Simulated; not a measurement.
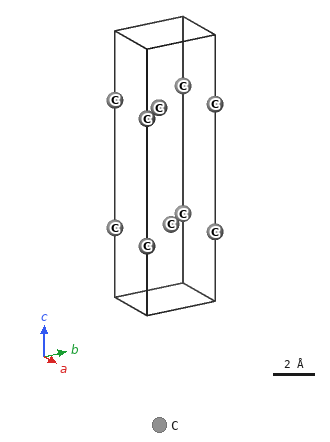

The structure (ball-and-stick view of the cell of the calculation, with the vacuum cut short, seen slightly off an axis).

C: single-point calculation

The run: single-point calculation of C (P-3m1, 4 atoms in the cell). Method and program: DFT, PBE, dispersion d3bj, plane waves, PAW, no spin polarisation.

The structure derives from a Materials Project entry. Some settings of this run were made unusual or wrong on purpose.

Log:
```
Engine: dft, x86_64-unknown-linux-gnu
Pseudopotentials: kind: paw
Pseudopotential: C, paw, valence charge 4, recommended cutoff 420 eV (normal), C.paw
Functional definition: PBE
  parameter kappa = 0.804
  parameter beta = 0.06672455060314922
  exchange = pbe_x(kappa = kappa, mu = beta*pi^2/3)
  correlation = pbe_c(beta = beta)
Crystal: 4 atoms, lattice volume = 1004.886 Å³
Basis set: ecut = 420 eV, 19777 PW (Γ), exchange–correlation on 72×72×640 points (8 copies of the dense FFT grid, shifted against one another)
Bands: 12, of which v1, the nominal top of the filled ones, is band 8 counted from 1 (7 counted from 0)
Symmetry: 12 space group operations
Space group: P-3m1 (ITA 164), of the structure as read, at distance tolerance 1.0e-4 Å
k-points: 122 of 1152
Non-local potential: C, projectors of the file, l = 0: 2, l = 1: 2, l = 2: 1
PAW form: soft (Blöchl's): semilocal exchange-correlation on the pseudo side does not see the compensation charge
PAW one-centre angular grid: C, 110 points (default); XC on 64 Gauss nodes
Initial density: superposition of atomic densities (neutral atoms: chi_scale 0, normalization atom), corrected by the library's trained network
Initial wavefunctions: pseudopotential atomic-orbital guess
Functional: x = pbe(κ = 0.804, μ = 0.2195149727645171), c = pbe(β = 0.06672455060314922)
SCF iter   1: F=—  HF=-973.855750 eV  |F-HF|=—  |Δ(HF+E_count)|=         —  Δρ=6.90e-4  dr2=9.11e-3  ethr=1.77e-3  ⟨swp⟩=3.6  Hψ=6064  notcnv=0
preconditioner: auto → LDOS  [metal: Δε(μ)=0.010 eV  Ē_g=4.676 eV  σ=0.150 eV  W_gap=0.04  n_scr=18 (ndim 8)  ℏωp=4.7 eV  f_vac=0.778  D(μ)=14.10/eV (n_scr^D=88)  β→1.0]
SCF iter   2: F=—  HF=-973.877980 eV  |F-HF|=—  |Δ(HF+E_count)|=   2.22e-2  Δρ=1.61e-4  dr2=8.82e-4  ethr=5.69e-5  ⟨swp⟩=2.5  Hψ=3228  notcnv=0
SCF iter   3: F=—  HF=-973.878026 eV  |F-HF|=—  |Δ(HF+E_count)|=   4.67e-5  Δρ=1.57e-4  dr2=2.03e-4  ethr=5.51e-6  ⟨swp⟩=2.3  Hψ=2323  notcnv=0
SCF iter   4: F=—  HF=-973.878010 eV  |F-HF|=—  |Δ(HF+E_count)|=   1.57e-5  Δρ=4.50e-5  dr2=3.78e-5  ethr=1.27e-6  ⟨swp⟩=1.0  Hψ=1470  notcnv=0
SCF iter   5: F=—  HF=-973.877989 eV  |F-HF|=—  |Δ(HF+E_count)|=   2.17e-5  Δρ=1.24e-5  dr2=2.08e-6  ethr=2.36e-7  ⟨swp⟩=2.8  Hψ=2591  notcnv=0
SCF iter   6: F=—  HF=-973.877990 eV  |F-HF|=—  |Δ(HF+E_count)|=   1.62e-6  Δρ=7.49e-6  dr2=4.98e-7  ethr=1.30e-8  ⟨swp⟩=2.5  Hψ=2508  notcnv=0
SCF iter   7: F=-973.877991 eV  HF=-973.877991 eV  |F-HF|=1.39e-7  |Δ(HF+E_count)|=   3.68e-7  Δρ=1.53e-6  dr2=2.64e-8  ethr=6.25e-10  ⟨swp⟩=2.5  Hψ=5533  notcnv=0
SCF 1 converged in 7 iterations: F = -973.877991 eV  dr2 = 2.64e-8
  greatest PAW one-centre occupation: 0.770 electrons in one spin orbital (limit 2), on the C atom at site 3 (counted from 0), in its partial waves of l = 0
SCF converged after 7 iterations
Free energy (F): -973.877991 eV
Harris-Foulkes:  -973.877991 eV  (|F-HF|=1.39e-7)
Internal energy: -973.719956 eV  (E = F + TS)
E sigma→0 (E₀):  -973.798973 eV
Entropy (-TS):   -0.158035 eV (-39.509 meV/atom)
Fermi energy:    -5.445838 eV
--- Per-component energies (eV) ---
  E_band       = -154.936090
  E_kinetic    = 274.958190
  E_local      = -5222.418183  (includes V_loc(G=0)·N_el)
  E_nonlocal   = 115.697427
  E_hartree    = 2445.893552
  E_xc         = -164.473836
  E_vxc        = -200.242645  (∫ρ·V_xc dr)
  E_paw        = -387.539072  (= ΣΔE_a)
  E_vpaw       = -14.715781  (= ΣTr[D̂ρ^β])
  E_aug_tail   = 0.000000  (compensation charges beyond the density's cutoff)
  E_ewald      = 1964.299586
  E_disp       = -0.137620  (pairwise vdW)
  E_smearing   = -0.158035  (= −TS)
  E_closure    = 0.000000  (closes the sum)
  Σ components = -973.877991   (vs F -973.877991, Δ=0.00e0)
--- Forces (eV/Å), atoms counted from 1 ---
  atom   1  C     -0.00000000    -0.00000000    -0.00265163
  atom   2  C     -0.00000000     0.00000000     0.00265163
  atom   3  C     -0.00000000    -0.00000000     0.00258186
  atom   4  C      0.00000000     0.00000000    -0.00258186
  max |Σ_I F_I| component: 1.11e-16 eV/Å
--- Stress (GPa, compression-positive) ---
       -1.862845       0.000000      -0.000000
        0.000000      -1.862845      -0.000000
       -0.000000      -0.000000      -0.005481
  P = ⅓ Tr σ = -1.2437 GPa (-12.437 kbar)
--- Band table (eV; the first three rows and the last of 122) ---
  k-point 0: bands = ["-14.3045", "-14.3038", "-12.6254", "-12.6253", "-5.7948", "-5.7948", "-5.7944", "-5.7944", "-5.7499", "-5.7188", "-4.4585", "-4.4565"]
  k-point 1: bands = ["-14.3045", "-14.3038", "-12.6254", "-12.6253", "-5.7948", "-5.7948", "-5.7944", "-5.7944", "-5.7499", "-5.7188", "-4.4586", "-4.4564"]
  k-point 2: bands = ["-14.2993", "-14.2986", "-12.6337", "-12.6335", "-5.8015", "-5.8011", "-5.7889", "-5.7884", "-5.7450", "-5.7141", "-4.4636", "-4.4615"]
  k-point 121: bands = ["-13.5562", "-13.5561", "-13.5561", "-13.5557", "-6.3730", "-6.3730", "-5.1108", "-5.1032", "-5.1032", "-5.0958", "-4.7238", "-4.7231"]
```

This output came from the following input.

Input file:
```yaml
crystal:
  lattice:
    - [5.0663156, 0.0, 0.0]
    - [-2.5331578, 4.38755801, 0.0]
    - [0.0, 0.0, 45.20658318]
  atoms:
    - { symbol: C, position: [0.0, 0.0, 0.5711557753] }
    - { symbol: C, position: [0.0, 0.0, 0.4288442247] }
    - { symbol: C, position: [0.3333333333, 0.6666666667, 0.4288237756] }
    - { symbol: C, position: [0.6666666667, 0.3333333333, 0.5711762244] }
basis:
  ecutwfc: 420
kpoints:
  mp_grid: { grid: [24, 24, 2] }
hamiltonian:
  xc: pbe
  dispersion: d3bj
scf:
  occupations: { method: gaussian, width: 0.15 }
  max_iter: 50
output:
  forces: true
  eigenvalues: true
  stress: true
```

Launch command:
```bash
dft run input.yaml --threads 1 --pin off --max-ram 2560MiB --backend cpu --events-out ev --progress --plain --runs-dir out
```

What the run reported:

| quantity | value |
| --- | --- |
| outcome | converged |
| space group (tolerance 0.01 Å) | P-3m1 (164) |
| electrons treated | 16 |
| free energy | −973.8780 eV |
| Fermi energy | −5.446 eV |
| gap on the k-point mesh | none (metallic) |
| pressure | −1.24 GPa |
| largest force (length of the vector) | 0.003 eV/Å |
| hardware | 1 thread of Intel Xeon (Granite Rapids), 32 GiB of memory available, shared host |
| wall time | 35 s |
| peak memory | 1.7 GiB |

What went wrong:

This input holds a deliberate fault: a lattice typed in bohr (`crystal.lattice`). Numbers in bohr are read as ångström, so the cell is 1.89 times too large and the atoms hardly bond. The run converged all the same; its numbers are those of the faulty input and shouldn't be used.
